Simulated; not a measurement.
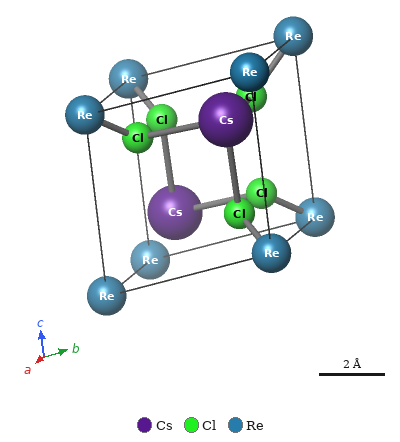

The input geometry (ball-and-stick view of the cell of the calculation, seen slightly off an axis).

# Run report: Cs2ReCl5, nudged elastic band (part 1 of 2)

Cs2ReCl5 (defect cell, 8 atoms in the cell), computed with DFT with PBE, PAW plane waves, no spin polarisation.

The structure derives from an entry of the Crystallography Open Database.

## The program's output
```
Warning: neb: disabling space-group detection — the band's intermediate images generally break the endpoint symmetry, so no spatial operation reduces the k-mesh or symmetrises the density, except that a semilocal band can use its path's symmetry ahead of convergence; time reversal is kept, so that k and −k are solved as one point where they differ and the mesh holds both, and exact exchange and, on two spinor components, a DFT+U term hold to it where the run has them: on two components no moment then forms, and a state that bears one, which a typed moment (crystal.atoms[].spin; refused beside efield: under a hybrid functional) reaches, can lie lower, under hf by electronvolts; crystal.symmetry.detect: false (a key that needs symmetry detection or time reversal refuses this as the deck is read) with time_reversal: false beside it drops time reversal too
Engine: dft, aarch64-unknown-linux-gnu
Pseudopotentials: kind: paw
Pseudopotential: Cs, paw, valence charge 9, recommended cutoff 420 eV (normal), Cs.paw
Pseudopotential: Cl, paw, valence charge 7, recommended cutoff 420 eV (normal), Cl.paw
Pseudopotential: Re, paw, valence charge 15, recommended cutoff 420 eV (normal), Re.paw
Functional definition: PBE
  parameter kappa = 0.804
  parameter beta = 0.06672455060314922
  exchange = pbe_x(kappa = kappa, mu = beta*pi^2/3)
  correlation = pbe_c(beta = beta)
parallel-image band execution: 3 concurrent image workers
NEB image 0
Crystal: 8 atoms, lattice volume = 265.034 Å³
Basis set: ecut = 420 eV, 5065 PW (Γ), exchange–correlation on 100×100×100 points (8 copies of the dense FFT grid, shifted against one another)
Bands: 42, of which v1, the nominal top of the filled ones, is band 34 counted from 1 (33 counted from 0)
Symmetry: 1 space group operations
k-points: 14 of 27 (time reversal used)
Non-local potential: Cs, projectors of the file, l = 0: 3, l = 1: 2, l = 2: 2, l = 3: 2
Non-local potential: Cl, projectors of the file, l = 0: 2, l = 1: 2, l = 2: 2
Non-local potential: Re, projectors of the file, l = 0: 3, l = 1: 2, l = 2: 2, l = 3: 1
PAW form: soft (Blöchl's): semilocal exchange-correlation on the pseudo side does not see the compensation charge
PAW one-centre angular grid: Cs, 194 points (default); XC on 64 Gauss nodes
PAW one-centre angular grid: Cl, 110 points (default); XC on 64 Gauss nodes
PAW one-centre angular grid: Re, 590 points (default); XC on 64 Gauss nodes
Initial density: superposition of atomic densities (neutral atoms: chi_scale 0, normalization atom), corrected by the library's trained network
Initial wavefunctions: pseudopotential atomic-orbital guess
Functional: x = pbe(κ = 0.804, μ = 0.2195149727645171), c = pbe(β = 0.06672455060314922)
SCF iter   1: F=—  HF=-27615.652975 eV  |F-HF|=—  |Δ(HF+E_count)|=         —  Δρ=4.16e-3  dr2=3.66e-2  ethr=1.77e-3  ⟨swp⟩=8.8  Hψ=2664  notcnv=0  defer=13
preconditioner: auto → LDOS  [metal: Δε(μ)=0.003 eV  Ē_g=10.267 eV  σ=0.100 eV  W_gap=0.01  n_scr=58 (ndim 8)  ℏωp=17.1 eV  f_vac=0.113  D(μ)=10.49/eV (n_scr^D=64)  β→1.0]
SCF iter   2: F=—  HF=-27615.664378 eV  |F-HF|=—  |Δ(HF+E_count)|=   1.14e-2  Δρ=5.88e-3  dr2=5.86e-2  ethr=5.38e-5  ⟨swp⟩=2.0  Hψ=1270  notcnv=0  defer=17
SCF iter   3: F=—  HF=-27615.654342 eV  |F-HF|=—  |Δ(HF+E_count)|=   1.00e-2  Δρ=1.64e-3  dr2=1.05e-2  ethr=5.38e-5  ⟨swp⟩=2.3  Hψ=1112  notcnv=0  defer=17
SCF iter   4: F=—  HF=-27615.653734 eV  |F-HF|=—  |Δ(HF+E_count)|=   6.08e-4  Δρ=1.13e-3  dr2=5.69e-3  ethr=1.55e-5  ⟨swp⟩=1.0  Hψ=571  notcnv=0  defer=17
SCF iter   5: F=—  HF=-27615.653197 eV  |F-HF|=—  |Δ(HF+E_count)|=   5.37e-4  Δρ=9.74e-4  dr2=3.39e-3  ethr=8.36e-6  ⟨swp⟩=2.4  Hψ=903  notcnv=0  defer=17
SCF iter   6: F=—  HF=-27615.652755 eV  |F-HF|=—  |Δ(HF+E_count)|=   4.42e-4  Δρ=5.66e-4  dr2=1.08e-3  ethr=4.99e-6  ⟨swp⟩=2.0  Hψ=605  notcnv=0  defer=17
SCF iter   7: F=—  HF=-27615.652575 eV  |F-HF|=—  |Δ(HF+E_count)|=   1.80e-4  Δρ=1.24e-4  dr2=4.84e-5  ethr=1.58e-6  ⟨swp⟩=2.0  Hψ=715  notcnv=0  defer=17
SCF iter   8: F=—  HF=-27615.652445 eV  |F-HF|=—  |Δ(HF+E_count)|=   1.30e-4  Δρ=4.08e-5  dr2=3.81e-6  ethr=7.12e-8  ⟨swp⟩=2.1  Hψ=894  notcnv=0  defer=17
SCF iter   9: F=—  HF=-27615.652448 eV  |F-HF|=—  |Δ(HF+E_count)|=   3.15e-6  Δρ=3.49e-5  dr2=2.08e-6  ethr=5.60e-9  ⟨swp⟩=2.1  Hψ=1067  notcnv=0  defer=17
SCF iter  10: F=—  HF=-27615.652448 eV  |F-HF|=—  |Δ(HF+E_count)|=   2.06e-7  Δρ=7.96e-6  dr2=1.55e-7  ethr=3.06e-9  ⟨swp⟩=2.0  Hψ=598  notcnv=0  defer=17
SCF iter  11: F=-27615.652448 eV  HF=-27615.652448 eV  |F-HF|=2.46e-8  |Δ(HF+E_count)|=   4.27e-8  Δρ=4.51e-6  dr2=5.19e-8  ethr=1.47e-10  ⟨swp⟩=4.0  Hψ=2008  notcnv=0
SCF 1 converged in 11 iterations: F = -27615.652448 eV  dr2 = 5.19e-8
  greatest PAW one-centre occupation: 0.999 electrons in one spin orbital (limit 2), on the Re atom at site 7 (counted from 0), in its partial waves of l = 0
NSCF: frozen V_eff on 14 k-points
NEB image 4
SCF iter   1: F=—  HF=-27615.660694 eV  |F-HF|=—  |Δ(HF+E_count)|=         —  Δρ=4.17e-3  dr2=3.57e-2  ethr=1.77e-3  ⟨swp⟩=8.8  Hψ=2682  notcnv=0  defer=13
preconditioner: auto → LDOS  [metal: Δε(μ)=0.122 eV  Ē_g=10.297 eV  σ=0.100 eV  W_gap=0.27  n_scr=58 (ndim 8)  ℏωp=17.1 eV  f_vac=0.113  D(μ)=10.49/eV (n_scr^D=64)  β→1.0]
SCF iter   2: F=—  HF=-27615.672524 eV  |F-HF|=—  |Δ(HF+E_count)|=   1.18e-2  Δρ=6.04e-3  dr2=6.02e-2  ethr=5.25e-5  ⟨swp⟩=2.0  Hψ=1270  notcnv=0  defer=17
SCF iter   3: F=—  HF=-27615.661887 eV  |F-HF|=—  |Δ(HF+E_count)|=   1.06e-2  Δρ=1.51e-3  dr2=9.48e-3  ethr=5.25e-5  ⟨swp⟩=3.1  Hψ=1159  notcnv=0  defer=17
SCF iter   4: F=—  HF=-27615.661291 eV  |F-HF|=—  |Δ(HF+E_count)|=   5.96e-4  Δρ=9.74e-4  dr2=4.82e-3  ethr=1.39e-5  ⟨swp⟩=1.0  Hψ=571  notcnv=0  defer=17
SCF iter   5: F=—  HF=-27615.660717 eV  |F-HF|=—  |Δ(HF+E_count)|=   5.74e-4  Δρ=6.13e-4  dr2=2.26e-3  ethr=7.08e-6  ⟨swp⟩=2.0  Hψ=803  notcnv=0  defer=17
SCF iter   6: F=—  HF=-27615.660415 eV  |F-HF|=—  |Δ(HF+E_count)|=   3.02e-4  Δρ=5.77e-4  dr2=6.47e-4  ethr=3.32e-6  ⟨swp⟩=2.3  Hψ=849  notcnv=0  defer=17
SCF iter   7: F=—  HF=-27615.660306 eV  |F-HF|=—  |Δ(HF+E_count)|=   1.09e-4  Δρ=1.67e-4  dr2=5.91e-5  ethr=9.52e-7  ⟨swp⟩=2.0  Hψ=596  notcnv=0  defer=17
SCF iter   8: F=—  HF=-27615.660165 eV  |F-HF|=—  |Δ(HF+E_count)|=   1.41e-4  Δρ=3.24e-5  dr2=3.51e-6  ethr=8.69e-8  ⟨swp⟩=2.4  Hψ=943  notcnv=0  defer=17
SCF iter   9: F=—  HF=-27615.660168 eV  |F-HF|=—  |Δ(HF+E_count)|=   3.30e-6  Δρ=1.65e-5  dr2=7.65e-7  ethr=5.17e-9  ⟨swp⟩=2.0  Hψ=874  notcnv=0  defer=17
SCF iter  10: F=—  HF=-27615.660168 eV  |F-HF|=—  |Δ(HF+E_count)|=   1.55e-8  Δρ=6.59e-6  dr2=1.29e-7  ethr=1.13e-9  ⟨swp⟩=2.0  Hψ=795  notcnv=0  defer=17
SCF iter  11: F=-27615.660168 eV  HF=-27615.660168 eV  |F-HF|=3.00e-8  |Δ(HF+E_count)|=  7.64e-10  Δρ=3.46e-6  dr2=4.44e-8  ethr=1.47e-10  ⟨swp⟩=4.0  Hψ=2019  notcnv=0
SCF 2 converged in 11 iterations: F = -27615.660168 eV  dr2 = 4.44e-8
[... from here on the iterations of each SCF are left out, up to the last one ...]
NSCF: frozen V_eff on 14 k-points
NEB end point (image 0): max|allowed force component| = 1.348e0 eV/Å (the criterion of neb.relax_end_points is 1.000e-2)
NEB end point (image 4): max|allowed force component| = 1.102e0 eV/Å (the criterion of neb.relax_end_points is 1.000e-2)
NEB image 0, for its relaxation
Initial density: handed on by an earlier stage of this run
Initial wavefunctions: those handed on with the density
preconditioner: auto → LDOS  [metal: Δε(μ)=0.121 eV  Ē_g=10.309 eV  σ=0.100 eV  W_gap=0.28  n_scr=58 (ndim 8)  ℏωp=17.1 eV  f_vac=0.113  D(μ)=10.96/eV (n_scr^D=88)  β→1.0]
SCF 3 converged in 2 iterations: F = -27615.652448 eV  dr2 = 9.61e-8
NEB image 0, for its relaxation
preconditioner: auto → LDOS  [metal: Δε(μ)=0.007 eV  Ē_g=10.306 eV  σ=0.100 eV  W_gap=0.02  n_scr=58 (ndim 8)  ℏωp=17.1 eV  f_vac=0.115  D(μ)=11.96/eV (n_scr^D=112)  β→1.0]
SCF 4 converged in 14 iterations: F = -27615.796434 eV  dr2 = 1.47e-8
NEB image 0, for its relaxation
preconditioner: auto → LDOS  [metal: Δε(μ)=0.056 eV  Ē_g=10.334 eV  σ=0.100 eV  W_gap=0.14  n_scr=58 (ndim 8)  ℏωp=17.1 eV  f_vac=0.115  D(μ)=11.84/eV (n_scr^D=112)  β→1.0]
SCF 5 converged in 12 iterations: F = -27615.806215 eV  dr2 = 1.24e-8
NEB image 0, for its relaxation
preconditioner: auto → LDOS  [metal: Δε(μ)=0.070 eV  Ē_g=10.332 eV  σ=0.100 eV  W_gap=0.17  n_scr=58 (ndim 8)  ℏωp=17.1 eV  f_vac=0.115  D(μ)=11.75/eV (n_scr^D=112)  β→1.0]
SCF 6 converged in 8 iterations: F = -27615.806987 eV  dr2 = 4.29e-8
NEB image 0, for its relaxation
preconditioner: auto → LDOS  [metal: Δε(μ)=0.069 eV  Ē_g=10.331 eV  σ=0.100 eV  W_gap=0.17  n_scr=58 (ndim 8)  ℏωp=17.1 eV  f_vac=0.115  D(μ)=11.75/eV (n_scr^D=112)  β→1.0]
SCF 7 converged in 9 iterations: F = -27615.807539 eV  dr2 = 2.17e-8
NEB image 0
preconditioner: auto → LDOS  [metal: Δε(μ)=0.071 eV  Ē_g=10.330 eV  σ=0.100 eV  W_gap=0.17  n_scr=58 (ndim 8)  ℏωp=17.1 eV  f_vac=0.115  D(μ)=11.75/eV (n_scr^D=112)  β→1.0]
SCF 8 converged in 2 iterations: F = -27615.807539 eV  dr2 = 2.31e-8
NSCF: frozen V_eff on 14 k-points
NEB end point (image 0): relaxed in 45 SCF iterations, 0.155091 eV lower, largest move of an atom 0.180 Å; not tested for a saddle point
NEB image 4, for its relaxation
preconditioner: auto → LDOS  [metal: Δε(μ)=0.121 eV  Ē_g=10.321 eV  σ=0.100 eV  W_gap=0.28  n_scr=58 (ndim 8)  ℏωp=17.1 eV  f_vac=0.114  D(μ)=10.98/eV (n_scr^D=88)  β→1.0]
SCF 9 converged in 2 iterations: F = -27615.660168 eV  dr2 = 4.21e-8
NEB image 4, for its relaxation
preconditioner: auto → LDOS  [metal: Δε(μ)=0.029 eV  Ē_g=10.319 eV  σ=0.100 eV  W_gap=0.07  n_scr=58 (ndim 8)  ℏωp=17.1 eV  f_vac=0.115  D(μ)=11.97/eV (n_scr^D=112)  β→1.0]
SCF 10 converged in 13 iterations: F = -27615.796335 eV  dr2 = 6.45e-8
NEB image 4, for its relaxation
preconditioner: auto → LDOS  [metal: Δε(μ)=0.050 eV  Ē_g=10.354 eV  σ=0.100 eV  W_gap=0.12  n_scr=58 (ndim 8)  ℏωp=17.1 eV  f_vac=0.116  D(μ)=11.87/eV (n_scr^D=112)  β→1.0]
SCF 11 converged in 12 iterations: F = -27615.805073 eV  dr2 = 1.13e-8
NEB image 4, for its relaxation
preconditioner: auto → LDOS  [metal: Δε(μ)=0.076 eV  Ē_g=10.330 eV  σ=0.100 eV  W_gap=0.19  n_scr=58 (ndim 8)  ℏωp=17.1 eV  f_vac=0.115  D(μ)=11.70/eV (n_scr^D=112)  β→1.0]
SCF 12 converged in 11 iterations: F = -27615.807540 eV  dr2 = 3.42e-8
NEB image 4
SCF 13 converged in 2 iterations: F = -27615.807540 eV  dr2 = 3.82e-8
NSCF: frozen V_eff on 14 k-points
NEB end point (image 4): relaxed in 38 SCF iterations, 0.147372 eV lower, largest move of an atom 0.180 Å; not tested for a saddle point
NEB image 1
preconditioner: auto → LDOS  [metal: Δε(μ)=0.013 eV  Ē_g=10.533 eV  σ=0.100 eV  W_gap=0.03  n_scr=58 (ndim 8)  ℏωp=17.1 eV  f_vac=0.129  D(μ)=11.96/eV (n_scr^D=112)  β→1.0]
SCF 14 converged in 14 iterations: F = -27614.504449 eV  dr2 = 7.21e-8
NEB image 2
preconditioner: auto → LDOS  [metal: Δε(μ)=0.050 eV  Ē_g=10.639 eV  σ=0.100 eV  W_gap=0.13  n_scr=58 (ndim 8)  ℏωp=17.1 eV  f_vac=0.139  D(μ)=12.14/eV (n_scr^D=112)  β→1.0]
SCF 15 converged in 15 iterations: F = -27612.637072 eV  dr2 = 1.54e-8
NEB image 3
preconditioner: auto → LDOS  [metal: Δε(μ)=0.013 eV  Ē_g=10.533 eV  σ=0.100 eV  W_gap=0.03  n_scr=58 (ndim 8)  ℏωp=17.1 eV  f_vac=0.128  D(μ)=11.96/eV (n_scr^D=112)  β→1.0]
SCF 16 converged in 14 iterations: F = -27614.502674 eV  dr2 = 2.12e-8
NEB iter   1: max|band force component| = 1.202e1 eV/Å  barrier→ = 3.1705 eV  barrier← = 3.1705 eV  Δτ_max = 0.1991 Å  (69 SCF iters)
NEB image 1
preconditioner: auto → LDOS  [metal: Δε(μ)=0.022 eV  Ē_g=10.225 eV  σ=0.100 eV  W_gap=0.05  n_scr=58 (ndim 8)  ℏωp=17.1 eV  f_vac=0.111  D(μ)=11.95/eV (n_scr^D=112)  β→1.0]
SCF 17 converged in 15 iterations: F = -27615.612206 eV  dr2 = 2.49e-8
NEB image 2
preconditioner: auto → LDOS  [metal: Δε(μ)=0.102 eV  Ē_g=10.134 eV  σ=0.100 eV  W_gap=0.24  n_scr=58 (ndim 8)  ℏωp=17.1 eV  f_vac=0.123  D(μ)=8.17/eV (n_scr^D=58)  β→1.0]
SCF 18 converged in 14 iterations: F = -27615.346761 eV  dr2 = 4.33e-8
NEB image 3
SCF 19 converged in 15 iterations: F = -27615.611452 eV  dr2 = 2.38e-8
NEB iter   2: max|band force component| = 6.267e-1 eV/Å  barrier→ = 0.4608 eV  barrier← = 0.4608 eV  Δτ_max = 0.1969 Å  (44 SCF iters)
[... from here on the SCF iterations and repeated set-up lines of each step are left out, up to the last step ...]
NEB image 1
SCF 20 converged in 13 iterations: F = -27615.681149 eV  dr2 = 5.35e-8
NEB image 2
SCF 21 converged in 13 iterations: F = -27615.547589 eV  dr2 = 5.57e-8
NEB image 3
SCF 22 converged in 13 iterations: F = -27615.680279 eV  dr2 = 5.73e-8
NEB iter   3: max|band force component| = 5.904e-1 eV/Å  barrier→ = 0.2600 eV  barrier← = 0.2600 eV  Δτ_max = 0.0652 Å  (39 SCF iters)
NEB image 1
SCF 23 converged in 12 iterations: F = -27615.702382 eV  dr2 = 4.02e-8
NEB image 2
SCF 24 converged in 12 iterations: F = -27615.606325 eV  dr2 = 3.96e-8
NEB image 3
SCF 25 converged in 12 iterations: F = -27615.701498 eV  dr2 = 2.74e-8
NEB iter   4: max|band force component| = 2.481e-1 eV/Å  barrier→ = 0.2012 eV  barrier← = 0.2012 eV  CI = image 2  Δτ_max = 0.0520 Å  (36 SCF iters)
NEB image 1
SCF 26 converged in 12 iterations: F = -27615.708048 eV  dr2 = 8.01e-8
NEB image 2
SCF 27 converged in 10 iterations: F = -27615.624569 eV  dr2 = 6.35e-8
NEB image 3
SCF 28 converged in 12 iterations: F = -27615.707291 eV  dr2 = 7.83e-8
NEB iter   5: max|band force component| = 1.209e-1 eV/Å  barrier→ = 0.1830 eV  barrier← = 0.1830 eV  CI = image 2  Δτ_max = 0.0108 Å  (34 SCF iters)
NEB image 1
SCF 29 converged in 9 iterations: F = -27615.708939 eV  dr2 = 3.18e-8
NEB image 2
SCF 30 converged in 10 iterations: F = -27615.626792 eV  dr2 = 8.75e-8
NEB image 3
SCF 31 converged in 9 iterations: F = -27615.708300 eV  dr2 = 2.77e-8
NEB iter   6: max|band force component| = 5.539e-2 eV/Å  barrier→ = 0.1807 eV  barrier← = 0.1807 eV  CI = image 2  Δτ_max = 0.0080 Å  (28 SCF iters)
NEB image 1
preconditioner: auto → LDOS  [metal: Δε(μ)=0.041 eV  Ē_g=10.308 eV  σ=0.100 eV  W_gap=0.10  n_scr=58 (ndim 8)  ℏωp=17.1 eV  f_vac=0.111  D(μ)=12.19/eV (n_scr^D=112)  β→1.0]
SCF 32 converged in 9 iterations: F = -27615.708997 eV  dr2 = 4.55e-8
NEB image 2
preconditioner: auto → LDOS  [metal: Δε(μ)=0.033 eV  Ē_g=10.294 eV  σ=0.100 eV  W_gap=0.08  n_scr=58 (ndim 8)  ℏωp=17.1 eV  f_vac=0.115  D(μ)=12.10/eV (n_scr^D=112)  β→1.0]
SCF 33 converged in 8 iterations: F = -27615.627226 eV  dr2 = 3.68e-8
NEB image 3
iter 1 solved again at ethr=7.37e-7 eV; its pass at ethr=3.10e-3 eV (dr2=5.01e-4 eV) is discarded
SCF iter   1: F=—  HF=-27615.708642 eV  |F-HF|=—  |Δ(HF+E_count)|=         —  Δρ=4.94e-4  dr2=5.11e-4  ethr=7.37e-7  ⟨swp⟩=2.0  Hψ=2281  notcnv=0
preconditioner: auto → LDOS  [metal: Δε(μ)=0.040 eV  Ē_g=10.308 eV  σ=0.100 eV  W_gap=0.10  n_scr=58 (ndim 8)  ℏωp=17.1 eV  f_vac=0.111  D(μ)=12.19/eV (n_scr^D=112)  β→1.0]
SCF iter   2: F=—  HF=-27615.708769 eV  |F-HF|=—  |Δ(HF+E_count)|=   1.27e-4  Δρ=8.66e-4  dr2=1.23e-3  ethr=7.37e-7  ⟨swp⟩=2.0  Hψ=1078  notcnv=0  recentre
SCF iter   3: F=—  HF=-27615.708561 eV  |F-HF|=—  |Δ(HF+E_count)|=   2.08e-4  Δρ=1.71e-4  dr2=6.99e-5  ethr=7.37e-7  ⟨swp⟩=2.0  Hψ=1078  notcnv=0
SCF iter   4: F=—  HF=-27615.708393 eV  |F-HF|=—  |Δ(HF+E_count)|=   1.67e-4  Δρ=4.21e-5  dr2=9.24e-6  ethr=1.03e-7  ⟨swp⟩=1.0  Hψ=588  notcnv=0
SCF iter   5: F=—  HF=-27615.708392 eV  |F-HF|=—  |Δ(HF+E_count)|=   1.43e-6  Δρ=2.99e-5  dr2=2.95e-6  ethr=1.36e-8  ⟨swp⟩=1.1  Hψ=589  notcnv=0
SCF iter   6: F=—  HF=-27615.708391 eV  |F-HF|=—  |Δ(HF+E_count)|=   5.08e-7  Δρ=1.59e-5  dr2=9.80e-7  ethr=4.34e-9  ⟨swp⟩=2.3  Hψ=796  notcnv=0
SCF iter   7: F=—  HF=-27615.708391 eV  |F-HF|=—  |Δ(HF+E_count)|=   2.04e-7  Δρ=6.54e-6  dr2=1.72e-7  ethr=1.44e-9  ⟨swp⟩=2.4  Hψ=803  notcnv=0
SCF iter   8: F=-27615.708391 eV  HF=-27615.708391 eV  |F-HF|=7.02e-8  |Δ(HF+E_count)|=   5.01e-9  Δρ=4.16e-6  dr2=9.15e-8  ethr=1.47e-10  ⟨swp⟩=4.0  Hψ=1966  notcnv=0
SCF 34 converged in 8 iterations: F = -27615.708391 eV  dr2 = 9.15e-8
NEB image 1
NSCF: frozen V_eff on 14 k-points
NEB image 3
NSCF: frozen V_eff on 14 k-points
NEB image 2
NSCF: frozen V_eff on 14 k-points
the band table was solved once a step of the walk had ended and its energy, with any forces and stress, was formed, with the checks that follow a solve (2549 applications of the Hamiltonian). They found nothing against the state; the energy, forces and stress were not computed again (output.eigenvalues in the input reference)
NEB iter   7: max|band force component| = 9.896e-3 eV/Å  barrier→ = 0.1803 eV  barrier← = 0.1803 eV  CI = image 2  Δτ_max = 0.0000 Å  (25 SCF iters)
```

The run behind this (8 atoms in its input) took 2.4 min of wall time on 4 threads of Arm Neoverse V2, with a peak memory of 1.2 GiB. The command was `dft run input.yaml --threads 4 --pin off --max-ram 8192MiB --backend cpu --events-out ev --progress --plain --runs-dir out`. The host was shared, and the program was a development build.
